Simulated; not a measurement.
# Bands of PbI₂ along high-symmetry lines

PbI₂ (space group P6₃mc, No. 186); a = 4.557 Å and c = 13.958 Å. The bands below were taken from an LDA calculation by the program (a plane-wave cutoff of 420 eV and 6 × 6 × 2 k-points). Dots are the computed points. Zero is the top of the valence band.

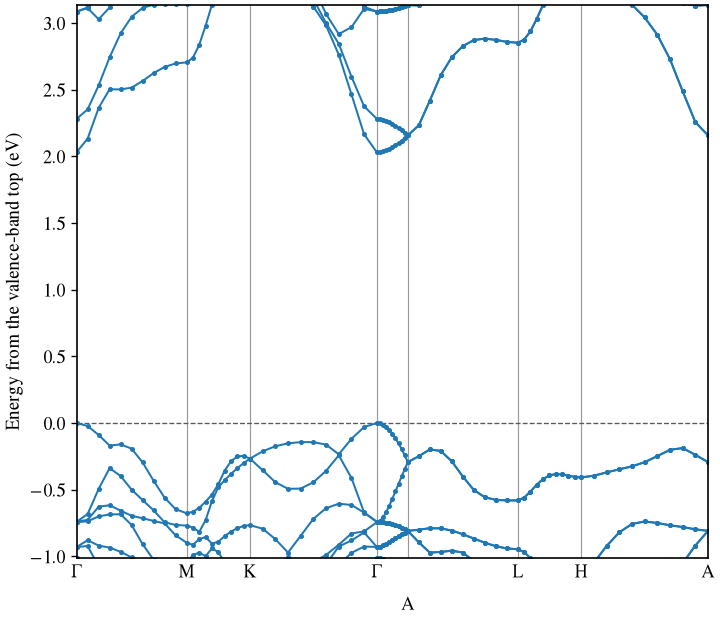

Both band edges lie at Γ on this path. The smallest gap on the path, 2.03 eV, is a vertical one to within 0.01 eV. Gaps from LDA tend to fall short of measured ones, often by a third or more. No spin–orbit coupling is included, which for Pb and I changes the bands noticeably.

| point | highest filled (eV) | lowest empty (eV) | difference (eV) |
| --- | --- | --- | --- |
| Γ | 0.00 | 2.03 | 2.03 |
| M | −0.68 | 2.70 | 3.38 |
| K | −0.27 | 3.19 | 3.46 |
| A | −0.29 | 2.16 | 2.45 |
| L | −0.58 | 2.85 | 3.43 |
| H | −0.41 | 3.61 | 4.02 |

Some of these levels lie outside the frame of the plot.

Measured cost: 5.3 s on 1 × NVIDIA H100 80GB HBM3 (shared by up to 3 runs) with 3 threads of AMD EPYC 7R13 (Zen 3), shared host (SCF and bands, LDA, PbI2, 6 atoms, k-mesh 6×6×2, cutoff 420 eV).
